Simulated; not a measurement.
Single-point calculation, with input and output: Ti₅Al₂C₃

The run: single-point calculation of Ti₅Al₂C₃ (R-3m, 10 atoms in the cell). Method and program: DFT PBEsol, scalar-relativistic, plane waves, PAW, no spin polarisation.

The structure derives from a Materials Project entry.

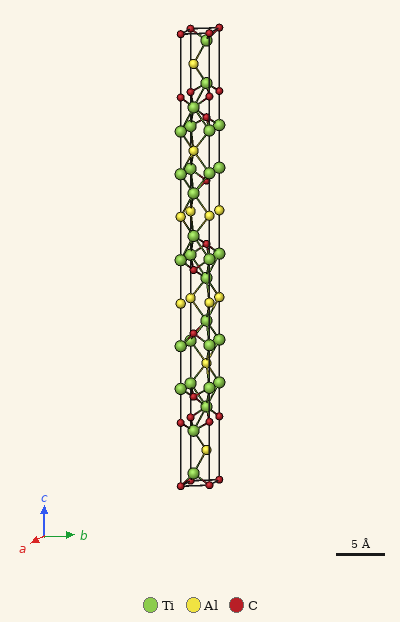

The structure as given in the input (ball-and-stick view of the cell 3 times as large as that of the calculation, set on its symmetry axes, seen slightly off an axis). An atom can appear more than once, as a periodic image.

### The input
```yaml
crystal:
  lattice:
    - [1.5227943266, 0.8791857144, 16.0723967276]
    - [-1.5227943266, 0.8791857144, 16.0723967276]
    - [0.0, -1.7583714288, 16.0723967276]
  atoms:
    - { symbol: Ti, position: [0.5, 0.5, 0.5] }
    - { symbol: Ti, position: [0.7846243549, 0.7846243549, 0.7846243549] }
    - { symbol: Ti, position: [0.690214665, 0.690214665, 0.690214665] }
    - { symbol: Ti, position: [0.309785335, 0.309785335, 0.309785335] }
    - { symbol: Ti, position: [0.2153756451, 0.2153756451, 0.2153756451] }
    - { symbol: Al, position: [0.596087747, 0.596087747, 0.596087747] }
    - { symbol: Al, position: [0.403912253, 0.403912253, 0.403912253] }
    - { symbol: C, position: [0.8598921538, 0.8598921538, 0.8598921538] }
    - { symbol: C, position: [0.1401078462, 0.1401078462, 0.1401078462] }
    - { symbol: C, position: [0.0, 0.0, 0.0] }
basis:
  ecutwfc: 420
kpoints:
  mp_grid: { grid: [18, 18, 18] }
hamiltonian:
  xc: pbesol
scf:
  occupations: { method: gaussian, width: 0.15 }
output:
  forces: true
  stress: true
  eigenvalues: true
```

Run as:
```bash
dft run input.yaml --threads 2 --pin off --max-ram 5120MiB --backend cpu --events-out ev --progress --plain --runs-dir out
```

### The program's output
```
basis.fft_grid_basis auto: the FFT boxes are laid along the combinations [[1, 0, -1], [0, 1, -1], [0, 0, 1]] of the cell's own vectors, 3.046, 3.046 and 16.168 Å long. The dense box has 24×24×120 points. Along the cell's own vectors, as sized, it would have 120×120×120, 25.00 times as many. Of the 12 symmetry operations that the crystal satisfies within crystal.symmetry.tolerance (time reversal apart; of a slab, those that keep its plane) the dense box along the cell's own vectors carries 12, and the one as laid loses 8 of those. basis.fft_grid_basis: typed keeps the cell's own vectors: state it where this run's energies or levels are differenced outside the engine with another run's, or held beside a run that keeps those vectors.
Engine: dft, aarch64-unknown-linux-gnu
Pseudopotentials: kind: paw
Pseudopotential: Ti, paw, valence charge 12, recommended cutoff 420 eV (normal), Ti.paw
Pseudopotential: Al, paw, valence charge 3, recommended cutoff 420 eV (normal), Al.paw
Pseudopotential: C, paw, valence charge 4, recommended cutoff 420 eV (normal), C.paw
Functional definition: PBEsol
  exchange = pbesol_x
  correlation = pbesol_c
Crystal: 10 atoms, lattice volume = 129.108 Å³
Basis set: ecut = 420 eV, 2495 PW (Γ), FFT grids on a1−a3, a2−a3, a3, exchange–correlation on 48×48×240 points (8 copies of the dense FFT grid, shifted against one another)
Bands: 49, of which v1, the nominal top of the filled ones, is band 39 counted from 1 (38 counted from 0)
Symmetry: 12 space group operations
Space group: R-3m (ITA 166), of the structure as read, at distance tolerance 5.1e-5 Å
k-points: 580 of 5832
Non-local potential: Ti, projectors of the file, l = 0: 3, l = 1: 2, l = 2: 3, l = 3: 1
Non-local potential: Al, projectors of the file, l = 0: 2, l = 1: 2, l = 2: 1
Non-local potential: C, projectors of the file, l = 0: 2, l = 1: 2, l = 2: 1
PAW form: soft (Blöchl's): semilocal exchange-correlation on the pseudo side does not see the compensation charge
PAW frozen core: Ti, regenerated for the run's functional, and the local potential with it (the file was generated under x = pbe(κ = 0.804, μ = 0.2195149727645171), c = pbe(β = 0.06672455060314922))
PAW frozen core: Al, regenerated for the run's functional, and the local potential with it (the file was generated under x = pbe(κ = 0.804, μ = 0.2195149727645171), c = pbe(β = 0.06672455060314922))
PAW frozen core: C, regenerated for the run's functional, and the local potential with it (the file was generated under x = pbe(κ = 0.804, μ = 0.2195149727645171), c = pbe(β = 0.06672455060314922))
PAW one-centre angular grid: Ti, 590 points (default); XC on 64 Gauss nodes
PAW one-centre angular grid: Al, 110 points (default); XC on 64 Gauss nodes
PAW one-centre angular grid: C, 110 points (default); XC on 64 Gauss nodes
Initial density: superposition of atomic densities (neutral atoms: chi_scale 0, normalization atom), corrected by the library's trained network
Initial wavefunctions: pseudopotential atomic-orbital guess
Functional: x = pbesol(κ = 0.804, μ = 0.12345679012345678), c = pbesol(β = 0.046)
SCF iter   1: F=—  HF=-14166.750514 eV  |F-HF|=—  |Δ(HF+E_count)|=         —  Δρ=6.30e-3  dr2=7.04e-2  ethr=1.77e-3  ⟨swp⟩=5.1  Hψ=112385  notcnv=0
preconditioner: auto → Kerker (q_TF=auto, 2.509 Å⁻¹)  [metal: Δε(μ)=0.000 eV  Ē_g=5.765 eV  σ=0.150 eV  W_gap=0.00  n_scr=36 (ndim 8)  ℏωp=20.1 eV  f_vac=0.000  D(μ)=3.36/eV (n_scr^D=10)]
SCF iter   2: F=—  HF=-14166.737210 eV  |F-HF|=—  |Δ(HF+E_count)|=   1.33e-2  Δρ=2.87e-3  dr2=1.64e-2  ethr=9.02e-5  ⟨swp⟩=1.9  Hψ=39330  notcnv=0  defer=1
SCF iter   3: F=—  HF=-14166.733959 eV  |F-HF|=—  |Δ(HF+E_count)|=   3.25e-3  Δρ=4.69e-4  dr2=3.24e-4  ethr=2.11e-5  ⟨swp⟩=2.0  Hψ=37361  notcnv=0  defer=1
SCF iter   4: F=—  HF=-14166.733916 eV  |F-HF|=—  |Δ(HF+E_count)|=   4.35e-5  Δρ=1.62e-4  dr2=6.06e-5  ethr=4.15e-7  ⟨swp⟩=2.0  Hψ=35971  notcnv=0  defer=1
SCF iter   5: F=—  HF=-14166.733880 eV  |F-HF|=—  |Δ(HF+E_count)|=   3.58e-5  Δρ=3.64e-5  dr2=4.48e-6  ethr=7.77e-8  ⟨swp⟩=2.0  Hψ=35842  notcnv=0  defer=1
SCF iter   6: F=—  HF=-14166.733879 eV  |F-HF|=—  |Δ(HF+E_count)|=   8.85e-7  Δρ=1.24e-5  dr2=3.64e-7  ethr=5.74e-9  ⟨swp⟩=2.0  Hψ=36495  notcnv=0  defer=27
SCF iter   7: F=-14166.733879 eV  HF=-14166.733879 eV  |F-HF|=3.74e-8  |Δ(HF+E_count)|=   5.55e-8  Δρ=4.69e-6  dr2=4.49e-8  ethr=1.28e-10  ⟨swp⟩=9.6  Hψ=112219  notcnv=0
SCF 1 converged in 7 iterations: F = -14166.733879 eV  dr2 = 4.49e-8
  greatest PAW one-centre occupation: 0.999 electrons in one spin orbital (limit 2), on the Ti atom at site 0 (counted from 0), in its partial waves of l = 0
```

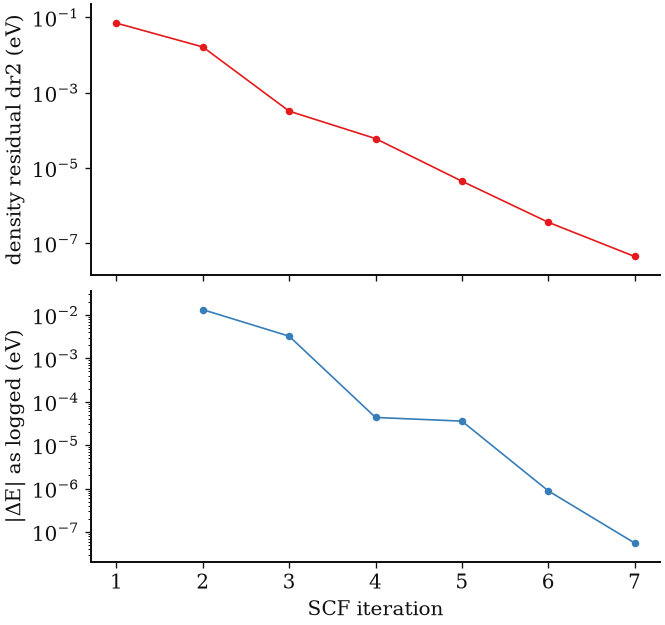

Convergence of the self-consistent field: density residual dr2 and size of the energy change against the SCF iteration. The residual falls at every step.

```
SCF converged after 7 iterations
Free energy (F): -14166.733879 eV
Harris-Foulkes:  -14166.733879 eV  (|F-HF|=3.74e-8)
Internal energy: -14166.695869 eV  (E = F + TS)
E sigma→0 (E₀):  -14166.714874 eV
Entropy (-TS):   -0.038010 eV (-3.801 meV/atom)
Fermi energy:    12.153627 eV
--- Per-component energies (eV) ---
  E_band       = -738.343134
  E_kinetic    = 1682.861440
  E_local      = -7561.223079  (includes V_loc(G=0)·N_el)
  E_nonlocal   = 139.535743
  E_hartree    = 3364.663873
  E_xc         = -713.343901
  E_vxc        = -854.442190  (∫ρ·V_xc dr)
  E_paw        = -6304.216079  (= ΣΔE_a)
  E_vpaw       = -874.402074  (= ΣTr[D̂ρ^β])
  E_aug_tail   = 0.000602  (compensation charges beyond the density's cutoff)
  E_ewald      = -4775.772969
  E_core_change = 0.798501  (= ΣΔE_core)
  E_smearing   = -0.038010  (= −TS)
  E_closure    = -0.000000  (closes the sum)
  Σ components = -14166.733879   (vs F -14166.733879, Δ=0.00e0)
--- Forces (eV/Å), atoms counted from 1 ---
  atom   1  Ti    -0.00000000     0.00000000    -0.00000000
  atom   2  Ti     0.00000000    -0.00000000     0.00333606
  atom   3  Ti     0.00000000    -0.00000000     0.01915928
  atom   4  Ti     0.00000000     0.00000000    -0.01915928
  atom   5  Ti     0.00000000     0.00000000    -0.00333606
  atom   6  Al     0.00000000    -0.00000000    -0.00752368
  atom   7  Al     0.00000000     0.00000000     0.00752368
  atom   8  C      0.00000000    -0.00000000     0.00704299
  atom   9  C      0.00000000     0.00000000    -0.00704299
  atom  10  C      0.00000000    -0.00000000     0.00000000
  max |Σ_I F_I| component: 3.47e-18 eV/Å
--- Stress (GPa, compression-positive) ---
       -0.013783       0.000000      -0.000000
        0.000000      -0.013783       0.000000
       -0.000000       0.000000      -0.017143
  P = ⅓ Tr σ = -0.0149 GPa (-0.149 kbar)
--- Band table (eV; the first three rows and the last of 580) ---
  k-point 0: bands = ["-44.0813", "-44.0743", "-44.0196", "-44.0006", "-43.9829", "-20.7554", "-20.7434", "-20.4994", "-20.3212", "-20.2457", "-20.2457", "-20.2442", "-20.2347", "-20.2347", "-20.2020", "-20.2020", "-20.1816", "-20.1816", "-20.1797", "-20.1797", "0.3345", "0.9970", "1.8284", "4.4240", "4.5425", "6.7649", "7.1602", "9.1980", "9.4238", "9.4238", "9.8049", "9.8049", "10.1376", "10.6851", "10.6851", "10.9432", "12.6790", "12.8977", "12.9038", "12.9038", "13.0681", "13.0681", "13.9937", "13.9937", "14.0427", "14.0427", "14.0664", "14.0664", "14.9015"]
  k-point 1: bands = ["-44.0792", "-44.0721", "-44.0180", "-43.9995", "-43.9819", "-20.7508", "-20.7400", "-20.5001", "-20.3262", "-20.2586", "-20.2504", "-20.2500", "-20.2429", "-20.2391", "-20.2077", "-20.2048", "-20.1919", "-20.1898", "-20.1825", "-20.1806", "0.3895", "1.0406", "1.8560", "4.4791", "4.5984", "6.8280", "7.2215", "9.0629", "9.4457", "9.5342", "9.6327", "9.8149", "10.1871", "10.6230", "10.6724", "10.9441", "12.6687", "12.8164", "12.9213", "12.9473", "12.9859", "13.1091", "13.7853", "13.8858", "13.9436", "14.0163", "14.1546", "14.1876", "14.9271"]
  k-point 2: bands = ["-44.0731", "-44.0657", "-44.0134", "-43.9966", "-43.9790", "-20.7375", "-20.7303", "-20.5036", "-20.3454", "-20.2942", "-20.2713", "-20.2634", "-20.2624", "-20.2515", "-20.2274", "-20.2181", "-20.2134", "-20.2127", "-20.1854", "-20.1838", "0.5501", "1.1662", "1.9324", "4.6448", "4.7643", "7.0114", "7.3980", "8.8655", "9.2980", "9.5046", "9.6858", "9.8392", "10.0104", "10.6020", "10.6325", "10.9641", "12.5332", "12.6435", "12.7456", "13.0033", "13.0742", "13.2231", "13.4535", "13.7602", "13.8277", "13.9910", "14.1895", "14.2838", "14.9896"]
  k-point 579: bands = ["-44.0813", "-44.0743", "-44.0196", "-44.0006", "-43.9829", "-20.7555", "-20.7434", "-20.4994", "-20.3211", "-20.2457", "-20.2457", "-20.2442", "-20.2347", "-20.2347", "-20.2020", "-20.2020", "-20.1816", "-20.1816", "-20.1797", "-20.1797", "0.3351", "0.9944", "1.8328", "4.3056", "4.6891", "6.5670", "7.3992", "8.9965", "9.4237", "9.4237", "9.8048", "9.8048", "10.5875", "10.6015", "10.6851", "10.6851", "12.7511", "12.8467", "12.9040", "12.9040", "13.0677", "13.0677", "13.9989", "13.9989", "14.0293", "14.0293", "14.0755", "14.0755", "14.8978"]
```

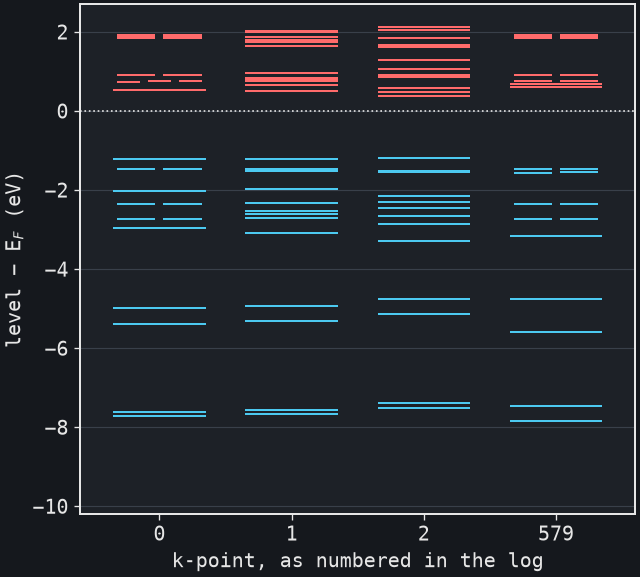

Kohn–Sham levels near the Fermi level (dotted) at the few k-points that the log prints; levels within 0.02 eV of each other stand side by side. The system is metallic on the full mesh.

### Results in brief

| quantity | value |
| --- | --- |
| outcome | converged |
| space group (tolerance 0.01 Å) | R-3m (166) |
| electrons treated | 78 |
| free energy | −14166.7339 eV |
| Fermi energy | 12.154 eV |
| gap on the k-point mesh | none (metallic) |
| pressure | −0.01 GPa |
| largest force (length of the vector) | 0.019 eV/Å |
| hardware | 2 threads of Arm Neoverse V2, 24 GiB of memory available, shared host |
| wall time | 81 s (CPU time 2.7 min) |
| peak memory | 2.3 GiB |
